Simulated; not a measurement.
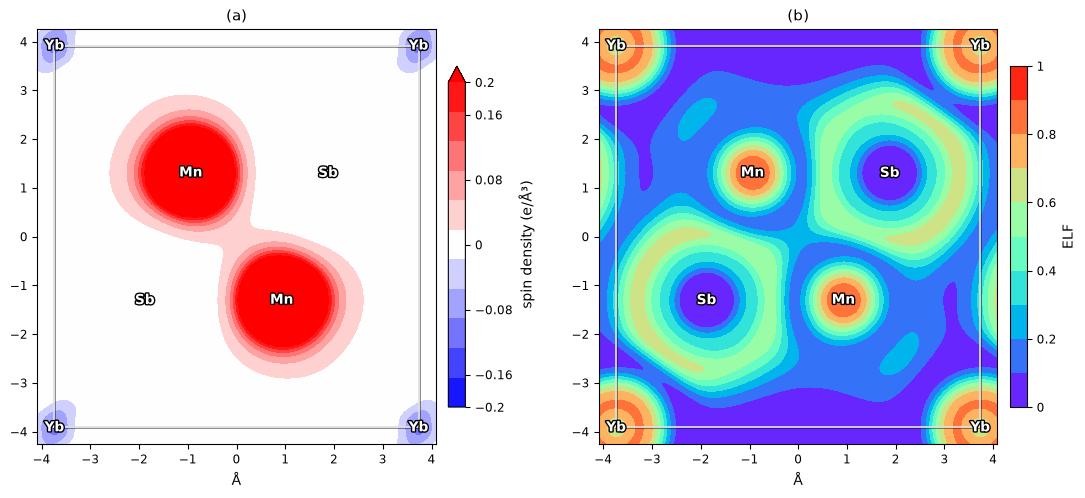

*YbMn2Sb2. (a) magnetisation density (up minus down); (b) ELF on the (110) plane of the conventional cell.*

Space group P-3m1; the SCF solution may not be the lowest one; no Hubbard U on the f states and no spin–orbit coupling; the program warned that another magnetic order may lie lower; spin-polarised.

All numbers below come from Kohn-Sham DFT of a periodic cell, revPBE, built-in PAW.

In a PAW calculation such maps are meaningful between the atoms, not at the nuclei.

What do the fields say about this system?

Answer. Atoms in the plane: Yb, Sb and Mn.
Mn–Sb (2.78 Å): the ELF reaches about 0.55 near the midpoint.
Yb–Sb (3.20 Å): the ELF peaks at about 0.65 in the valence shell of Sb, 1.4 Å from its nucleus, and drops to about 0.10 between the two atoms.
The features right at Yb and Mn lie inside the PAW spheres, where the map follows smoothed inner orbitals and isn't to be read closely.
The spin density sits on Mn: +4.1 μB (×2) in one cell of 5 atoms: parallel moments (a ferromagnetic arrangement) in this solution. The cell of the calculation (5 atoms) carries 8.9 μB of net spin moment.

The revPBE cell relaxation behind this (5 atoms in its input) took 2.2 min (wall time) on 2 threads of Intel Xeon Platinum 8259CL (Skylake/Cascade Lake), with a peak memory of 0.75 GiB. Command: `dft run input.yaml --threads 2 --pin off --max-ram 5632MiB --backend cpu --events-out ev --progress --plain --runs-dir out`. The host was shared with other jobs. The program was a development build.
